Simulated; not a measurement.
# Charge state +1 of H_S in CaS (Fm-3m)

One charge state (+1) of a hydrogen on a lattice site in CaS (Fm-3m), run in a cell of 54 host atoms with 1 S taken out and 1 H put in.

Main program and level: unnamed code; plane-wave PAW DFT, LDA; relaxation and single points of a defect supercell at fixed charge in a uniform background.

### 1. The starting structure

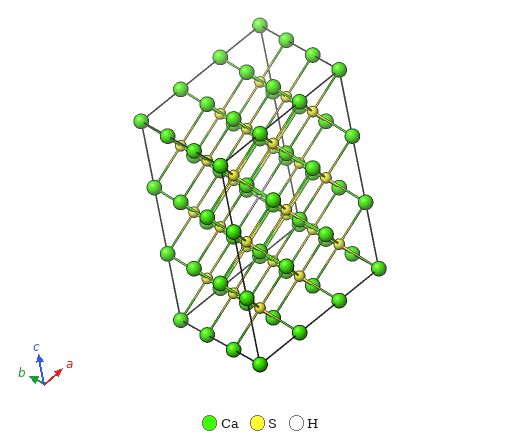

The starting structure, seen slightly off an axis (calcium green, sulfur yellow, hydrogen white). Bonds to atoms that aren't drawn are left out. H lies hidden behind other atoms in this view. Some periodic images of atoms are drawn too.

The cell holds 54 atoms: 27 Ca, 26 S and 1 H. Its edges and angles: a = 11.803 Å, b = 11.803 Å, c = 11.803 Å, α = 60.0°, β = 60.0°, γ = 60.0°. It derives from CaS (space group Fm-3m). Nearest the centre at fractional (0.500, 0.500, 0.500): H28 at 0.00 Å, Ca29 at 2.78 Å, Ca35 at 2.78 Å, Ca51 at 2.78 Å, Ca47 at 2.78 Å, Ca45 at 2.78 Å, Ca33 at 2.78 Å, S12 at 3.93 Å. The cell carries charge +1.

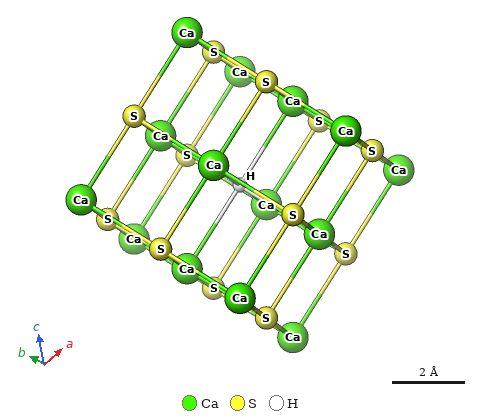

The atoms within 5 Å of the centre.

Structure file:

```xyz
54
Lattice="0.0000 8.3462 8.3462 8.3462 0.0000 8.3462 8.3462 8.3462 0.0000" Properties=species:S:1:pos:R:3 pbc="T T T"
Ca    0.0000    0.0000    0.0000
S     2.7821    2.7821    2.7821
Ca    2.7821    2.7821    0.0000
S     5.5641    5.5641    2.7821
Ca    5.5641    5.5641    0.0000
S     8.3462    8.3462    2.7821
Ca    2.7821    0.0000    2.7821
S     5.5641    2.7821    5.5641
Ca    5.5641    2.7821    2.7821
S     8.3462    5.5641    5.5641
Ca    8.3462    5.5641    2.7821
S    11.1282    8.3462    5.5641
Ca    5.5641    0.0000    5.5641
S     8.3462    2.7821    8.3462
Ca    8.3462    2.7821    5.5641
S    11.1282    5.5641    8.3462
Ca   11.1282    5.5641    5.5641
S    13.9103    8.3462    8.3462
Ca    0.0000    2.7821    2.7821
S     2.7821    5.5641    5.5641
Ca    2.7821    5.5641    2.7821
S     5.5641    8.3462    5.5641
Ca    5.5641    8.3462    2.7821
S     8.3462   11.1282    5.5641
Ca    2.7821    2.7821    5.5641
S     5.5641    5.5641    8.3462
Ca    5.5641    5.5641    5.5641
H     8.3462    8.3462    8.3462
Ca    8.3462    8.3462    5.5641
S    11.1282   11.1282    8.3462
Ca    5.5641    2.7821    8.3462
S     8.3462    5.5641   11.1282
Ca    8.3462    5.5641    8.3462
S    11.1282    8.3462   11.1282
Ca   11.1282    8.3462    8.3462
S    13.9103   11.1282   11.1282
Ca    0.0000    5.5641    5.5641
S     2.7821    8.3462    8.3462
Ca    2.7821    8.3462    5.5641
S     5.5641   11.1282    8.3462
Ca    5.5641   11.1282    5.5641
S     8.3462   13.9103    8.3462
Ca    2.7821    5.5641    8.3462
S     5.5641    8.3462   11.1282
Ca    5.5641    8.3462    8.3462
S     8.3462   11.1282   11.1282
Ca    8.3462   11.1282    8.3462
S    11.1282   13.9103   11.1282
Ca    5.5641    5.5641   11.1282
S     8.3462    8.3462   13.9103
Ca    8.3462    8.3462   11.1282
S    11.1282   11.1282   13.9103
Ca   11.1282   11.1282   11.1282
S    13.9103   13.9103   13.9103
```

Screening for the image-charge correction: ε∞ = 5.32, ε0 = 11.01, computed on the host (DFPT, PBEsol, on the LDA cell), and a cell off the functional's own equilibrium shifts the ionic part.

The cell's shortest repeat is 11.8 Å.

### 2. Relaxing the atoms, LDA

Random displacements of about 0.05 Å break the site symmetry at the start, so that the relaxation can reach a distorted minimum if there is one. Forces are taken at the zone centre alone. The cell holds 1 electron fewer than the neutral one, with a uniform background that keeps it neutral on the whole.

qp1.relax_smeared/input.yaml

```yaml
crystal:
  lattice:
    - [0.0, 2.7820623, 2.7820623]
    - [2.7820623, 0.0, 2.7820623]
    - [2.7820623, 2.7820623, 0.0]
  atoms:
    - { symbol: Ca, position: [0.0, 0.0, 0.0] }
    - { symbol: S, position: [0.5, 0.5, 0.5] }
  supercell: [3, 3, 3]
  defects: [{ substitution: { at: 27, symbol: H } }]
total_charge: 1
basis:
  ecutwfc: 420
  xc_grid: 2
hamiltonian:
  xc: lda
kpoints:
  mp_grid: { grid: [1, 1, 1] }
scf:
  occupations: { method: fermi_dirac, width: 0.01 }
  max_iter: 60
output:
  forces: true
  charged_corrections: { epsilon: 5.32, static_epsilon: 11.01 }
relax:
  f_tol: 0.01
  max_steps: 80
  random_displacement: { amplitude: 0.05, seed: 7 }
checkpoint:
  write: "../qp1.relax_smeared.run"
  compress: false
  write_wavefunctions: true
  write_every: 100000
```

Launch:

```bash
$ dft run input.yaml --threads 4 --pin off --max-ram 7536MiB --backend cpu --events-out ev --progress --plain --runs-dir out
```

Numbers of over 12 decimals in the logs are rounded to 6 here.

Log:

```text
[... repeated set-up lines and file paths are left out, and long positions are rounded to six places ...]
Engine: dft, aarch64-unknown-linux-gnu
Pseudopotentials: kind: paw
Pseudopotential: Ca, paw, valence charge 10, recommended cutoff 420 eV (normal), Ca.paw
Pseudopotential: S, paw, valence charge 6, recommended cutoff 420 eV (normal), S.paw
Pseudopotential: H, paw, valence charge 1, recommended cutoff 420 eV (normal), H.paw
Functional definition: SPW92
  exchange = slater_x
  correlation = pw_c
Crystal: 54 atoms, lattice volume = 1162.771 Å³
Basis set: ecut = 420 eV, 22659 PW (Γ), exchange–correlation on 160×160×160 points (8 copies of the dense FFT grid, shifted against one another)
Bands: 267, of which v1, the nominal top of the filled ones, is band 213 counted from 1 (212 counted from 0)
Symmetry: 1 space group operations
k-points: 1
Non-local potential: Ca, projectors of the file, l = 0: 3, l = 1: 2, l = 2: 2
Non-local potential: S, projectors of the file, l = 0: 2, l = 1: 2, l = 2: 2
Non-local potential: H, projectors of the file, l = 0: 2, l = 1: 1
PAW form: soft (Blöchl's): semilocal exchange-correlation on the pseudo side does not see the compensation charge
PAW frozen core: Ca, regenerated for the run's functional, and the local potential with it (the file was generated under x = pbe(κ = 0.804, μ = 0.219515), c = pbe(β = 0.066725))
PAW frozen core: S, regenerated for the run's functional, and the local potential with it (the file was generated under x = pbe(κ = 0.804, μ = 0.219515), c = pbe(β = 0.066725))
PAW one-centre angular grid: Ca, 110 points (default); XC on 64 Gauss nodes
PAW one-centre angular grid: S, 110 points (default); XC on 64 Gauss nodes
PAW one-centre angular grid: H, 110 points (default); XC on 64 Gauss nodes
Initial density: superposition of atomic densities (neutral atoms scaled as one to the charged cell's electrons: chi_scale 0, normalization atom), corrected by the library's trained network
Initial wavefunctions: pseudopotential atomic-orbital guess
Functional: x = slater, c = lda
SCF iter   1: F=—  HF=-70609.167605 eV  |F-HF|=—  |Δ(HF+E_count)|=         —  Δρ=5.33e-3  dr2=3.44e-1  ethr=1.77e-3  ⟨swp⟩=10.0  Hψ=1368  notcnv=0  defer=17
preconditioner: auto → Resta (q_TF=auto, 2.308 Å⁻¹)  ε∞=2.9  [insulator: Δε(μ)=2.269 eV  Ē_g=15.320 eV  σ=0.010 eV  W_gap=1.00  n_scr=258 (ndim 8)  ℏωp=21.0 eV  f_vac=0.000  D(μ)=0.00/eV (n_scr^D=0)  ε∞_Penn≈2.9]
SCF iter   2: F=—  HF=-70609.088055 eV  |F-HF|=—  |Δ(HF+E_count)|=   7.96e-2  Δρ=2.72e-3  dr2=6.51e-2  ethr=8.08e-5  ⟨swp⟩=2.0  Hψ=393  notcnv=0  defer=48
SCF iter   3: F=—  HF=-70609.070720 eV  |F-HF|=—  |Δ(HF+E_count)|=   1.73e-2  Δρ=6.19e-4  dr2=6.29e-3  ethr=1.53e-5  ⟨swp⟩=2.0  Hψ=304  notcnv=0  defer=48
SCF iter   4: F=—  HF=-70609.069662 eV  |F-HF|=—  |Δ(HF+E_count)|=   1.06e-3  Δρ=1.54e-4  dr2=3.33e-4  ethr=1.48e-6  ⟨swp⟩=2.0  Hψ=304  notcnv=0  defer=48
SCF iter   5: F=—  HF=-70609.071332 eV  |F-HF|=—  |Δ(HF+E_count)|=   1.67e-3  Δρ=3.82e-5  dr2=1.64e-5  ethr=7.81e-8  ⟨swp⟩=2.0  Hψ=324  notcnv=0  defer=48
SCF iter   6: F=-70609.071332 eV  HF=-70609.071333 eV  |F-HF|=9.76e-7  |Δ(HF+E_count)|=   1.05e-6  Δρ=9.33e-6  dr2=1.79e-6  ethr=5.87e-10  ⟨swp⟩=4.0  Hψ=883  notcnv=0
SCF 1 converged in 6 iterations: F = -70609.071332 eV  dr2 = 1.79e-6
  greatest PAW one-centre occupation: 0.996 electrons in one spin orbital (limit 2), on the Ca atom at site 50 (counted from 0), in its partial waves of l = 0
relax step   1: F+E_penalty+E_count = -70609.07133176 eV  Δ(F+E_penalty+E_count) = +0.000e0 eV  max|allowed force component| = 6.494e-1 eV/Å  Δτ_max = 0.0000 Å  (6 SCF iters, dr2 threshold 2.50e-6 eV, accepted)
[... the SCF cycles and remarks between the steps are left out from here to the last step ...]
relax step   2: F+E_penalty+E_count = -70609.17980223 eV  Δ(F+E_penalty+E_count) = -1.085e-1 eV  max|allowed force component| = 7.158e-1 eV/Å  Δτ_max = 0.1967 Å  (6 SCF iters, dr2 threshold 2.64e-5 eV, accepted)
relax step   3: F+E_penalty+E_count = -70609.65067664 eV  Δ(F+E_penalty+E_count) = -4.709e-1 eV  max|allowed force component| = 1.113e-1 eV/Å  Δτ_max = 0.0862 Å  (5 SCF iters, dr2 threshold 3.20e-5 eV, accepted)
relax step   4: F+E_penalty+E_count = -70609.66571584 eV  Δ(F+E_penalty+E_count) = -1.504e-2 eV  max|allowed force component| = 3.078e-3 eV/Å  Δτ_max = 0.0220 Å  (5 SCF iters, dr2 threshold 7.75e-7 eV, accepted)
iter 1 solved again at ethr=9.21e-11 eV; its pass at ethr=3.10e-3 eV (dr2=3.92e-7 eV) is discarded
SCF iter   1: F=—  HF=-70609.665716 eV  |F-HF|=—  |Δ(HF+E_count)|=         —  Δρ=5.66e-6  dr2=3.93e-7  ethr=9.21e-11  ⟨swp⟩=1.0  Hψ=745  notcnv=0  defer=48
SCF iter   2: F=—  HF=-70609.665716 eV  |F-HF|=—  |Δ(HF+E_count)|=   2.12e-8  Δρ=3.20e-6  dr2=1.10e-7  ethr=9.21e-11  ⟨swp⟩=2.0  Hψ=290  notcnv=0  defer=48
SCF iter   3: F=-70609.665716 eV  HF=-70609.665716 eV  |F-HF|=7.84e-9  |Δ(HF+E_count)|=   3.08e-8  Δρ=8.05e-7  dr2=1.69e-8  ethr=2.35e-11  ⟨swp⟩=3.0  Hψ=670  notcnv=0
SCF 5 converged in 3 iterations: F = -70609.665716 eV  dr2 = 1.69e-8
relax step   5: F+E_penalty+E_count = -70609.66571593 eV  Δ(F+E_penalty+E_count) = -9.160e-8 eV  max|allowed force component| = 3.055e-3 eV/Å  Δτ_max = 0.0000 Å  (3 SCF iters, accepted)
NSCF: frozen V_eff on 1 k-points
the band table was solved once a step of the walk had ended and its energy, with any forces and stress, was formed, with the checks that follow a solve (1242 applications of the Hamiltonian). They found nothing against the state; [...]
SCF converged after 3 iterations
Free energy (F): -70609.665716 eV
Harris-Foulkes:  -70609.665716 eV  (|F-HF|=7.84e-9)
Internal energy: -70609.665716 eV  (E = F + TS)
E sigma→0 (E₀):  -70609.665716 eV
Fermi energy:    7.529635 eV
--- Per-component energies (eV) ---
  E_band       = -3422.212339
  E_kinetic    = 10367.730036
  E_local      = -21785.533676  (includes V_loc(G=0)·N_el)
  E_nonlocal   = 2568.098160
  E_hartree    = 7148.538735
  E_xc         = -6210.194463
  E_vxc        = -6945.177112  (∫ρ·V_xc dr)
  E_paw        = -36829.968093  (= ΣΔE_a)
  E_vpaw       = -1924.404902  (= ΣTr[D̂ρ^β])
  E_aug_tail   = -0.001085  (compensation charges beyond the density's cutoff)
  E_ewald      = -25879.963941
  E_core_change = 11.628612  (= ΣΔE_core)
  E_smearing   = -0.000000  (= −TS)
  E_closure    = -0.000000  (closes the sum)
  E_deformation_potential = 15.265080  (in the stress; not in F)
  Σ components = -70609.665716   (vs F -70609.665716, Δ=0.00e0)
--- Forces (eV/Å), atoms counted from 1 ---
  atom   1  Ca    -0.00126292     0.00073357     0.00057223
  atom   2  S     -0.00115699     0.00002121     0.00083537
  [... 9 atoms left out ...]
  atom  12  S      0.00117713     0.00000401    -0.00052161
  [... 15 atoms left out ...]
  atom  28  H     -0.00126908     0.00101426     0.00091074
  atom  29  Ca     0.00005354     0.00043309    -0.00199991
  atom  30  S      0.00160081     0.00122636    -0.00080389
  [... 1 atom left out ...]
  atom  32  S     -0.00081817    -0.00189084     0.00213632
  atom  33  Ca     0.00089711    -0.00188277    -0.00007306
  [... 1 atom left out ...]
  atom  35  Ca     0.00153829    -0.00026948    -0.00166674
  [... 9 atoms left out ...]
  atom  45  Ca    -0.00051962     0.00015480    -0.00015674
  [... 1 atom left out ...]
  atom  47  Ca    -0.00053655    -0.00143350     0.00050056
  [... 3 atoms left out ...]
  atom  51  Ca     0.00031303     0.00049333    -0.00132674
  [... 3 atoms left out ...]
  max |Σ_I F_I| component: 2.75e-5 eV/Å
--- Charged-cell corrections in eV (Makov–Payne, q = +1.000 e, ε = 11.010) ---
  F (periodic)     = -70609.665716  (uncorrected; the corrections below are reported, never added to it)
  E_corr1          = +0.179615  (monopole, q²α_M/2εL)
  F Makov-Payne    = -70609.486101  (F + E_corr1; no measured alignment; for a localised charge, not one spread in a band: unchecked)
  no potential alignment in this run, which stands beside a crystal: run the host's input off dft write-host-input, and read the two finished runs by dft place-levels (neither reads a slab, a wire or a sheet, whose cell leaves a vacuum)
--- Band table (eV) ---
  k-point 0: bands = ["-32.4415", "-32.4377", "-32.4370", "-32.4370", [... 259 left out ...] "11.7905", "11.8045", "11.8047", "11.8048"]
--- Relaxed structure (5 steps of the walk, 5 accepted, 0 SCFs on fresh bases) ---
  F+E_penalty+E_count = -70609.66571593 eV   max|allowed force component| = 3.055e-3 eV/Å
  atoms:
    - { symbol: Ca, position: [-0.000723, 0.000521, 0.000110] }
    - { symbol: S, position: [0.165739, 0.167037, 0.166621] }
    [... 9 atoms left out ...]
    - { symbol: S, position: [0.168675, 0.500532, 0.830672] }
    [... 15 atoms left out ...]
    - { symbol: H, position: [0.498773, 0.500706, 0.500214] }
    - { symbol: Ca, position: [0.329014, 0.330328, 0.670323] }
    - { symbol: S, position: [0.499277, 0.500527, 0.830659] }
    [... 1 atom left out ...]
    - { symbol: S, position: [0.499263, 0.831076, 0.169548] }
    - { symbol: Ca, position: [0.329028, 0.670727, 0.329885] }
    [... 1 atom left out ...]
    - { symbol: Ca, position: [0.329062, 0.670762, 0.670293] }
    [... 9 atoms left out ...]
    - { symbol: Ca, position: [0.669515, 0.330259, 0.329808] }
    [... 1 atom left out ...]
    - { symbol: Ca, position: [0.669583, 0.330192, 0.670454] }
    [... 3 atoms left out ...]
    - { symbol: Ca, position: [0.669586, 0.670865, 0.329741] }
    [... 3 atoms left out ...]
```

Wall time 32 s (4 threads of Arm Neoverse V1, shared host); peak memory 1.2 GiB; 2 min of CPU time.

Relaxation path:

```tsv
step	energy less that of the first step (eV)	largest force component (eV/Å)
1	0.0000	0.6494
2	-0.1085	0.7158
3	-0.5793	0.1113
4	-0.5944	0.0031
5	-0.5944	0.0031
```

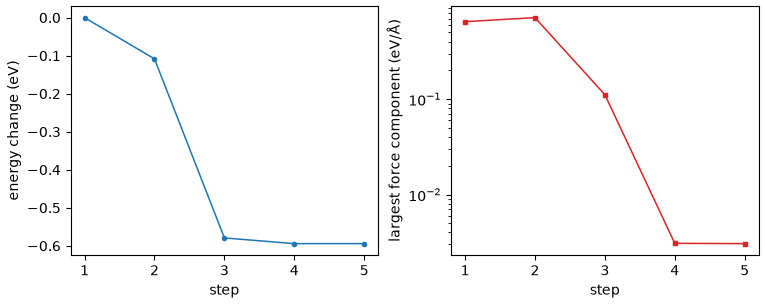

Energy and largest force along the relaxation.

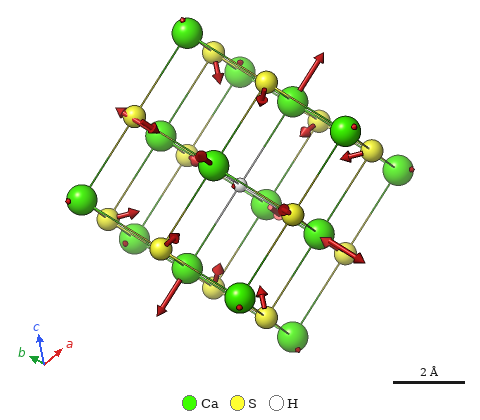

Displacements in the relaxation from the typed sites near the centre, exaggerated, the mean shift taken out; the longest in the cell stands for 0.06 Å.

The atoms that moved most (Å, from the sites as typed, ahead of the random displacement, the mean shift of all atoms taken out):

```tsv
atom	dx	dy	dz	length
Ca47	0.000	0.061	0.000	0.061
Ca51	0.000	0.000	0.061	0.061
Ca45	-0.060	0.000	0.000	0.060
Ca29	0.000	0.000	-0.059	0.059
Ca33	0.000	-0.059	0.000	0.059
Ca35	0.059	0.000	0.000	0.059
S40	0.023	-0.023	0.000	0.033
S46	0.000	-0.023	-0.023	0.033
```

The largest force component ends at 0.0031 eV/Å, within the tolerance of 0.01 eV/Å. The energy fell by 0.59 eV, counted from the randomly displaced start.

Neighbours of H28 at the end:

```tsv
atom	distance (Å)
Ca33	2.838
Ca35	2.839
Ca29	2.839
Ca45	2.845
Ca51	2.846
Ca47	2.846
S16	3.898
S10	3.898
S12	3.898
S32	3.901
S26	3.901
S22	3.902
S34	3.902
S24	3.902
S30	3.902
S40	3.905
```

[end of part 1 of 2]

[Logs are printed without paths, hosts, clocks, repeated set-up lines and the standing remarks that a program may print on its own settings, such as how far it seeks lower states.]

[Hosts, paths, dates, database ids (printed as entryN), source tags and the programs' standing remarks are cut or masked in the printed files.]

[A defect's name tells the site on which it was built; relaxed atoms can leave that site.]

[For some hosts the program warned that the k-mesh of the response run may be too coarse for force constants and the static dielectric constant; such warnings are not shown here.]
